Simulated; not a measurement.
# SiPH₅ (singlet): one geometry, many settings

Aim: run SiPH₅ (singlet) at one geometry under a spread of methods and options, and see what each costs and gives.

Method: the settings change from run to run; program: unnamed code, Gaussian basis.

11 further runs of the same task are left out: 5 that didn't finish, 6 set aside as unsound or not needed. Runs told in other sessions of the task aren't counted.

## 1. What is computed

The geometry is a PBE0/def2-TZVP stationary point (not a proven minimum).

7 atoms, charge 0, spin multiplicity 1.

Atoms are counted from 1 here; the program's logs count them from 0.

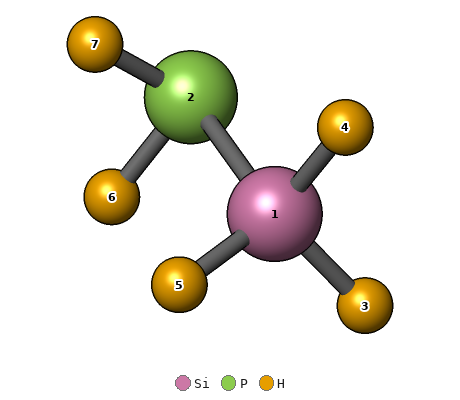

The structure; silicon pink, phosphorus green, hydrogen amber; atoms are numbered from 1 in the order of the file.

## 2. NEVPT4(SD)(8,4)/STO-3G

The input, in.yaml:

```yaml
crystal:
  periodic: [false, false, false]
  atoms:
    - {symbol: Si, position_ang: [-0.034563, 0.000000, 1.139806]}
    - {symbol: P, position_ang: [0.090866, 0.000000, -1.112494]}
    - {symbol: H, position_ang: [0.669851, -1.209115, 1.640289]}
    - {symbol: H, position_ang: [0.669851, 1.209115, 1.640289]}
    - {symbol: H, position_ang: [-1.425044, 0.000000, 1.665989]}
    - {symbol: H, position_ang: [-0.871932, -1.034556, -1.259867]}
    - {symbol: H, position_ang: [-0.871932, 1.034556, -1.259867]}
basis:
  gaussian: {orbitals: STO-3G}
correlation: {method: fic_nevpt4_sd, electrons: all, active_space: {window: {electrons: 8, orbitals: 4}}}
scf: {lower_state_search: full}
```

Run with:

```console
$ dft run in.yaml --threads 1 --pin off --events-out ev --progress --plain --max-ram 2393MiB
```

The log of the run:

```text
Functional definition: HF
  name "HF"
  cite "Fock, Z. Phys. 61, 126 (1930) doi:10.1007/BF01340294"
  parent pbe
  exchange = exact_x
  correlation = 0
256 factors; integrals over basis functions are off by at most 3.3e-5 eV
mean field evaluation 1: about -17018.1532 eV, gradient 8.1e0 eV
mean field evaluation 2: about -17018.1827 eV, gradient 8.1e0 eV
mean field evaluation 4: about -17018.5064 eV, gradient 4.5e-1 eV
mean field evaluation 8: about -17018.5077 eV, gradient 9.0e-7 eV
mean field -17018.50765206 eV, -625.4186206542 hartree, gradient 6.3e-6 eV, S^2 0.000000; 0 other end points of the search recorded, 0 dependent functions left out
reference -17018.50765206 eV, -625.4186206542 hartree; 17, 17 occupied and 6, 6 virtual orbitals, 256 factors
state -17018.50765206 eV, -625.4186206542 hartree
state -17018.50765206 eV, -625.4186206542 hartree; corrected -17021.61951317 eV, -625.5329794409 hartree
WARN: 4 active orbitals are nearly empty or full. The corrections depend on them more than the energy does, and are more stable in an active space without them
Total energy: -17021.61951317 eV, -625.5329794409 hartree
```

It took 0.36 s on 1 thread of Intel Xeon 6975P-C, shared host.

From the report: 1 determinant; active occupations 2.00, 2.00, 2.00, 2.00. The report marks this result as in doubt.

## 3. HF/cc-pVDZ

Edit in.yaml of step 2 so:

```diff
@@ -11,4 +11,6 @@
 basis:
-  gaussian: {orbitals: STO-3G}
-correlation: {method: fic_nevpt4_sd, electrons: all, active_space: {window: {electrons: 8, orbitals: 4}}}
+  gaussian: {orbitals: cc-pVDZ}
+magnetization: {spin_polarized: false}
+hamiltonian: {xc: hf}
 scf: {lower_state_search: full}
+output: {orbitals: {seedname: orbitals}}
```

Launched as before.

The log of the run:

```text
Functional definition: HF
  name "HF"
  cite "Fock, Z. Phys. 61, 126 (1930) doi:10.1007/BF01340294"
  parent pbe
  exchange = exact_x
  correlation = 0
589 factors; integrals over basis functions are off by at most 1.2e-3 eV
mean field evaluation 1: about -17212.2809 eV, gradient 1.2e1 eV
mean field evaluation 2: about -17212.2844 eV, gradient 1.2e1 eV
mean field evaluation 4: about -17213.1743 eV, gradient 8.7e-1 eV
mean field evaluation 8: about -17213.1791 eV, gradient 4.1e-4 eV
mean field -17213.17910561 eV, -632.5726646191 hartree, gradient 7.1e-6 eV, S^2 0.000000; 0 other end points of the search recorded, 0 dependent functions left out
reference -17213.17910561 eV, -632.5726646191 hartree; 17, 17 occupied and 44, 44 virtual orbitals, 589 factors
Total energy: -17213.17910561 eV, -632.5726646191 hartree
```

Run time: 0.3 s. Hardware: 1 thread of Intel Xeon 6975P-C, shared host.

## 4. MP2 on RHF/def2-mTZVP

Edit in.yaml of step 3 so:

```diff
@@ -11,6 +11,4 @@
 basis:
-  gaussian: {orbitals: cc-pVDZ}
+  gaussian: {orbitals: def2-mTZVP, point_charges: [{charge: -0.50, position_ang: [4.738, -0.755, 0.853]}]}
 magnetization: {spin_polarized: false}
-hamiltonian: {xc: hf}
-scf: {lower_state_search: full}
-output: {orbitals: {seedname: orbitals}}
+correlation: {method: mp2, electrons: outside_noble_gas}
```

The command is unchanged.

The log of the run:

```text
Functional definition: HF
  name "HF"
  cite "Fock, Z. Phys. 61, 126 (1930) doi:10.1007/BF01340294"
  parent pbe
  exchange = exact_x
  correlation = 0
539 factors; integrals over basis functions are off by at most 8.9e-4 eV
mean field evaluation 1: about -17212.1009 eV, gradient 1.3e1 eV
mean field evaluation 2: about -17212.1029 eV, gradient 1.3e1 eV
mean field evaluation 4: about -17213.0950 eV, gradient 9.1e-1 eV
mean field evaluation 8: about -17213.1005 eV, gradient 4.0e-4 eV
mean field -17213.10046259 eV, -632.5697745415 hartree, gradient 1.7e-6 eV, S^2 0.000000; 0 other end points of the search recorded, 0 dependent functions left out
10 core orbitals not correlated: weight in the atoms' cores, before any rotation towards them, 1.000 or more for the frozen orbitals, at most 0.000 for the correlated occupied ones
reference -17213.10046259 eV, -632.5697745415 hartree; 7, 7 occupied and 42, 42 virtual orbitals, 539 factors
second order -5.06151356 eV of doubles, -0.00000000 eV of singles
Total energy: -17218.16197614 eV, -632.7557817339 hartree
```

Wall time 0.24 s (1 thread of Intel Xeon 6975P-C, shared host).

## 5. CCSD(T) on RHF/6-31++G**

Edit in.yaml of step 4 so:

```diff
@@ -11,4 +11,5 @@
 basis:
-  gaussian: {orbitals: def2-mTZVP, point_charges: [{charge: -0.50, position_ang: [4.738, -0.755, 0.853]}]}
+  gaussian: {orbitals: "6-31++G**"}
 magnetization: {spin_polarized: false}
-correlation: {method: mp2, electrons: outside_noble_gas}
+correlation: {method: ccsd_t, electrons: outside_noble_gas}
+scf: {lower_state_search: off}
```

Same command.

The log of the run, shortened:

```text
Functional definition: HF
  name "HF"
  cite "Fock, Z. Phys. 61, 126 (1930) doi:10.1007/BF01340294"
  parent pbe
[...]
672 factors; integrals over basis functions are off by at most 1.4e-3 eV
[...]
mean field -17212.40606207 eV, -632.5442557932 hartree, gradient 2.7e-6 eV, S^2 0.000000; 0 other end points of the search recorded, 0 dependent functions left out
10 core orbitals not correlated: weight in the atoms' cores, before any rotation towards them, 1.000 or more for the frozen orbitals, at most 0.000 for the correlated occupied ones
reference -17212.40606207 eV, -632.5442557932 hartree; 7, 7 occupied and 59, 59 virtual orbitals, 672 factors
second order -5.92960919 eV of doubles, -0.00000000 eV of singles
cycle   1  -6.78236702 eV  change   -8.5e-1 eV  update   6.8e-2
[...]
cycle   9  -7.10311158 eV  change    2.9e-6 eV  update   6.2e-6
perturbative correction -0.18154352 eV, -0.0066716015 hartree
Total energy: -17219.69071717 eV, -632.8119619304 hartree
Checks for a lower state left out: stability, starts, cluster_reference, orbital_swaps, neighbouring_geometries, increment
```

Run time: 0.87 s. Hardware: 1 thread of Intel Xeon 6975P-C, shared host.

From the report: correlation -7.2847 eV; T1 0.011; largest double amplitude 0.03.

## 6. CCSD(T) on RHF/cc-pVDZ

Edit in.yaml of step 5 so:

```diff
@@ -11,5 +11,4 @@
 basis:
-  gaussian: {orbitals: "6-31++G**"}
+  gaussian: {orbitals: cc-pVDZ, point_charges: [{charge: 0.50, position_ang: [4.516, -0.773, 0.336]}]}
 magnetization: {spin_polarized: false}
-correlation: {method: ccsd_t, electrons: outside_noble_gas}
-scf: {lower_state_search: off}
+correlation: {method: ccsd_t, electrons: all}
```

Launched as before.

The log of the run, shortened:

```text
Functional definition: HF
  name "HF"
  cite "Fock, Z. Phys. 61, 126 (1930) doi:10.1007/BF01340294"
  parent pbe
[...]
589 factors; integrals over basis functions are off by at most 1.2e-3 eV
[...]
mean field -17213.22585725 eV, -632.5743827103 hartree, gradient 1.6e-6 eV, S^2 0.000000; 0 other end points of the search recorded, 0 dependent functions left out
reference -17213.22585725 eV, -632.5743827103 hartree; 17, 17 occupied and 44, 44 virtual orbitals, 589 factors
second order -6.75655572 eV of doubles, -0.00000000 eV of singles
cycle   1  -7.67301239 eV  change   -9.2e-1 eV  update   7.2e-2
[...]
cycle   8  -8.01610077 eV  change   -1.5e-5 eV  update   1.8e-5
perturbative correction -0.21060209 eV, -0.0077394842 hartree
Total energy: -17221.45256011 eV, -632.8767084644 hartree
```

Wall time 1.9 s (1 thread of Intel Xeon 6975P-C, shared host).

From the report: correlation -8.2267 eV; T1 0.007; largest double amplitude 0.04.

## 7. CCSD on RHF/cc-pVDZ

Edit in.yaml of step 6 so:

```diff
@@ -11,4 +11,6 @@
 basis:
-  gaussian: {orbitals: cc-pVDZ, point_charges: [{charge: 0.50, position_ang: [4.516, -0.773, 0.336]}]}
+  gaussian: {orbitals: cc-pVDZ}
 magnetization: {spin_polarized: false}
-correlation: {method: ccsd_t, electrons: all}
+correlation: {method: ccsd, electrons: outside_noble_gas, diis_vectors: 2}
+scf: {lower_state_search: off}
+output: {forces: true}
```

The command is unchanged.

The log of the run, shortened:

```text
Functional definition: HF
  name "HF"
  cite "Fock, Z. Phys. 61, 126 (1930) doi:10.1007/BF01340294"
  parent pbe
[...]
589 factors; integrals over basis functions are off by at most 1.2e-3 eV
[...]
mean field -17213.17910561 eV, -632.5726646191 hartree, gradient 1.5e-6 eV, S^2 0.000000; 0 other end points of the search recorded, 0 dependent functions left out
10 core orbitals not correlated: weight in the atoms' cores, before any rotation towards them, 1.000 or more for the frozen orbitals, at most 0.000 for the correlated occupied ones
reference -17213.17910561 eV, -632.5726646191 hartree; 7, 7 occupied and 44, 44 virtual orbitals, 589 factors
second order -6.34800312 eV of doubles, -0.00000000 eV of singles
cycle   1  -7.29598292 eV  change   -9.5e-1 eV  update   7.2e-2
[...]
cycle  11  -7.64008889 eV  change    5.2e-7 eV  update   3.6e-6
[...]
Total energy: -17220.81919449 eV, -632.8534327071 hartree
Atom 0 at    -0.034563     0.000000     1.139806 Å, force     0.011884    -0.000000     0.318761 eV/Å
Atom 1 at     0.090866     0.000000    -1.112494 Å, force     0.217173    -0.000000    -0.365040 eV/Å
Atom 2 at     0.669851    -1.209115     1.640289 Å, force     0.040662    -0.079013     0.050276 eV/Å
Atom 3 at     0.669851     1.209115     1.640289 Å, force     0.040662     0.079013     0.050276 eV/Å
Atom 4 at    -1.425044     0.000000     1.665989 Å, force    -0.082554     0.000000     0.028309 eV/Å
Atom 5 at    -0.871932    -1.034556    -1.259867 Å, force    -0.113913    -0.168684    -0.041291 eV/Å
Atom 6 at    -0.871932     1.034556    -1.259867 Å, force    -0.113913     0.168684    -0.041291 eV/Å
Dipole moment:    -0.136544     0.000000     0.040871 e Å
Checks for a lower state left out: starts, cluster_reference, orbital_swaps, neighbouring_geometries, increment
```

Run time: 1.3 s. Hardware: 1 thread of Intel Xeon 6975P-C, shared host.

From the report: correlation -7.6401 eV; T1 0.012; largest double amplitude 0.04.

## 8. MRCISD+Q(relaxed)(2,4)/6-31G

Edit in.yaml of step 7 so:

```diff
@@ -11,6 +11,4 @@
 basis:
-  gaussian: {orbitals: cc-pVDZ}
-magnetization: {spin_polarized: false}
-correlation: {method: ccsd, electrons: outside_noble_gas, diis_vectors: 2}
-scf: {lower_state_search: off}
-output: {forces: true}
+  gaussian: {orbitals: 6-31G, fitting: {mean_field: def2-universal-jkfit}}
+correlation: {method: fic_mrcisd_q_relaxed, electrons: valence, active_space: {window: {electrons: 2, orbitals: 4}}}
+accuracy: high
```

Launched as before.

The log of the run, shortened:

```text
Functional definition: HF
  name "HF"
  cite "Fock, Z. Phys. 61, 126 (1930) doi:10.1007/BF01340294"
  parent pbe
[...]
346 factors; integrals over basis functions are off by at most 8.4e-2 eV
[...]
mean field -17209.53095473 eV, -632.4385975473 hartree, gradient 2.2e-8 eV, S^2 0.000000; 0 other end points of the search recorded, 0 dependent functions left out
reference -17209.53095473 eV, -632.4385975473 hartree; 17, 17 occupied and 19, 19 virtual orbitals, 346 factors
state -17210.05571397 eV, -632.4578820937 hartree
contracted CI cycle   1: correlation 0.00000000 eV, 0.0000000000 hartree, residual 1.24e1 eV
contracted CI cycle   2: correlation -3.22417787 eV, -0.1184863515 hartree, residual 2.28e0 eV
contracted CI cycle   3: correlation -3.35233421 eV, -0.1231960100 hartree, residual 6.12e-1 eV
contracted CI cycle   4: correlation -3.36072722 eV, -0.1235044472 hartree, residual 1.76e-1 eV
[...]
contracted CI cycle  10: correlation -3.55670677 eV, -0.1307065632 hartree, residual 1.65e-4 eV
contracted CI cycle  11: correlation -3.55670678 eV, -0.1307065632 hartree, residual 5.30e-5 eV
contracted CI cycle  12: correlation -3.55670678 eV, -0.1307065632 hartree, residual 1.61e-5 eV
contracted CI cycle  13: correlation -3.55670678 eV, -0.1307065632 hartree, residual 4.84e-6 eV
contracted CI cycle  14: correlation -3.55670678 eV, -0.1307065632 hartree, residual 1.54e-6 eV
state -17209.83754509 eV, -632.4498645354 hartree; corrected -17213.70552858 eV, -632.5920103068 hartree
state -17209.83754509 eV, -632.4498645354 hartree; corrected -17213.70552858 eV, -632.5920103068 hartree
the orbitals are reached from a further start. From the first start the search ends at -17210.05569904 eV, -632.4578815450 hartree
WARN: the results are in doubt because another end's mean lies 0.218 eV lower, and its corrected mean 0.003 eV higher
Total energy: -17213.70552858 eV, -632.5920103068 hartree
In doubt: another end's mean lies 0.218 eV lower, and its corrected mean 0.003 eV higher
```

Run time: 2.2 s. Hardware: 1 thread of Intel Xeon 6975P-C, shared host.

From the report: 16 determinants; active occupations 1.97, 0.02, 0.00, 0.00. Mind the lines of doubt at the end of the log.

## 9. CISD/def2-SVP

Edit in.yaml of step 8 so:

```diff
@@ -11,4 +11,5 @@
 basis:
-  gaussian: {orbitals: 6-31G, fitting: {mean_field: def2-universal-jkfit}}
-correlation: {method: fic_mrcisd_q_relaxed, electrons: valence, active_space: {window: {electrons: 2, orbitals: 4}}}
+  gaussian: {orbitals: def2-SVP}
+correlation: {active_space: {ras: {orbitals: [7, 0, 44], electrons: 14, max_holes: 2, max_particles: 2}, fixed_orbitals: true}}
 accuracy: high
+output: {forces: true}
```

Same command.

The log of the run, shortened:

```text
Functional definition: HF
  name "HF"
  cite "Fock, Z. Phys. 61, 126 (1930) doi:10.1007/BF01340294"
  parent pbe
[...]
1309 factors; integrals over basis functions are off by at most 3.4e-9 eV
[...]
mean field -17207.79899324 eV, -632.3749491364 hartree, gradient 2.3e-8 eV, S^2 0.000000; 0 other end points of the search recorded, 0 dependent functions left out
reference -17207.79899324 eV, -632.3749491364 hartree; 17, 17 occupied and 44, 44 virtual orbitals, 1309 factors
state -17214.61308859 eV, -632.6253625220 hartree
[...]
Total energy: -17214.61308859 eV, -632.6253625220 hartree
Atom 0 at    -0.034563     0.000000     1.139806 Å, force     0.063124    -0.000000     0.302300 eV/Å
Atom 1 at     0.090866     0.000000    -1.112494 Å, force    -0.219503     0.000000    -0.174201 eV/Å
Atom 2 at     0.669851    -1.209115     1.640289 Å, force    -0.059082     0.079598    -0.017171 eV/Å
Atom 3 at     0.669851     1.209115     1.640289 Å, force    -0.059082    -0.079598    -0.017171 eV/Å
Atom 4 at    -1.425044     0.000000     1.665989 Å, force     0.097311     0.000000    -0.051865 eV/Å
Atom 5 at    -0.871932    -1.034556    -1.259867 Å, force     0.088615     0.018180    -0.020947 eV/Å
Atom 6 at    -0.871932     1.034556    -1.259867 Å, force     0.088615    -0.018180    -0.020947 eV/Å
Dipole moment:    -0.149646    -0.000000     0.052517 e Å
```

It took 4.3 s on 1 thread of Intel Xeon 6975P-C, shared host; peak memory 0.31 GiB.

From the report: 68,115 determinants.

## 10. CCSDT on RHF/6-31G

Edit in.yaml of step 9 so:

```diff
@@ -11,5 +11,4 @@
 basis:
-  gaussian: {orbitals: def2-SVP}
-correlation: {active_space: {ras: {orbitals: [7, 0, 44], electrons: 14, max_holes: 2, max_particles: 2}, fixed_orbitals: true}}
-accuracy: high
-output: {forces: true}
+  gaussian: {orbitals: 6-31G, fitting: {mean_field: def2-universal-jkfit}}
+magnetization: {spin_polarized: false}
+correlation: {method: ccsdt, electrons: valence, diis_vectors: 12}
```

Same command.

The log of the run, shortened:

```text
Functional definition: HF
  name "HF"
  cite "Fock, Z. Phys. 61, 126 (1930) doi:10.1007/BF01340294"
  parent pbe
[...]
346 factors; integrals over basis functions are off by at most 8.4e-2 eV
[...]
mean field -17209.53095473 eV, -632.4385975473 hartree, gradient 8.2e-7 eV, S^2 0.000000; 0 other end points of the search recorded, 0 dependent functions left out
10 core orbitals not correlated: weight in the atoms' cores, before any rotation towards them, 1.000 or more for the frozen orbitals, at most 0.000 for the correlated occupied ones
reference -17209.53095473 eV, -632.4385975473 hartree; 7, 7 occupied and 19, 19 virtual orbitals, 346 factors
second order -3.12991119 eV of doubles, -0.00000000 eV of singles
cycle   1  -3.79713307 eV  change   -6.7e-1 eV  update   7.0e-2
[...]
cycle  11  -4.18347722 eV  change    6.9e-7 eV  update   8.6e-7
Total energy: -17213.71443195 eV, -632.5923374994 hartree
```

Run time: 0.72 s. Hardware: 1 thread of Intel Xeon 6975P-C, shared host.

From the report: correlation -4.1835 eV; T1 0.008; largest double amplitude 0.04.

## 11. The runs in one table

Where basis and cores are those of an earlier RCCSDT(Q)/cc-pVDZ run (-17221.0571 eV), and the records show the same count of frozen orbitals and kind of state, the miss against it is given; a blank cell means that this couldn't be shown. † marks a result that the program doubts.

| level | correlated | functions | energy (eV) | from RCCSDT(Q) (meV) | time |
| --- | --- | --- | --- | --- | --- |
| NEVPT4(SD)(8,4)/STO-3G † | all | 23 | -17021.6195 |  | 0.36 s |
| HF/cc-pVDZ |  | 61 | -17213.1791 | 7878.0 | 0.3 s |
| MP2 on RHF/def2-mTZVP (beside a point charge) | outside noble gas | 59 | -17218.1620 |  | 0.24 s |
| CCSD(T) on RHF/6-31++G** | outside noble gas | 76 | -17219.6907 |  | 0.87 s |
| CCSD(T) on RHF/cc-pVDZ (beside a point charge) | all | 61 | -17221.4526 |  | 1.9 s |
| CCSD on RHF/cc-pVDZ | outside noble gas | 61 | -17220.8192 | 237.9 | 1.3 s |
| MRCISD+Q(relaxed)(2,4)/6-31G † | valence | 36 | -17213.7055 |  | 2.2 s |
| CISD/def2-SVP | outside noble gas | 61 | -17214.6131 |  | 4.3 s |
| CCSDT on RHF/6-31G | valence | 36 | -17213.7144 |  | 0.72 s |

## 12. Results

| quantity | value |
| --- | --- |
| runs | 9 |
| quickest | MP2 on RHF/def2-mTZVP (beside a point charge), 0.24 s |
| slowest | CISD/def2-SVP, 4.3 s |

Total energies in different bases, with other cores or another treatment of relativity can't be set against each other. CISD/def2-SVP took 18 times as long as MP2 on RHF/def2-mTZVP (beside a point charge); the jobs differ in more than the method. Hartree-Fock, CASSCF and CASCI lack dynamic correlation by design.
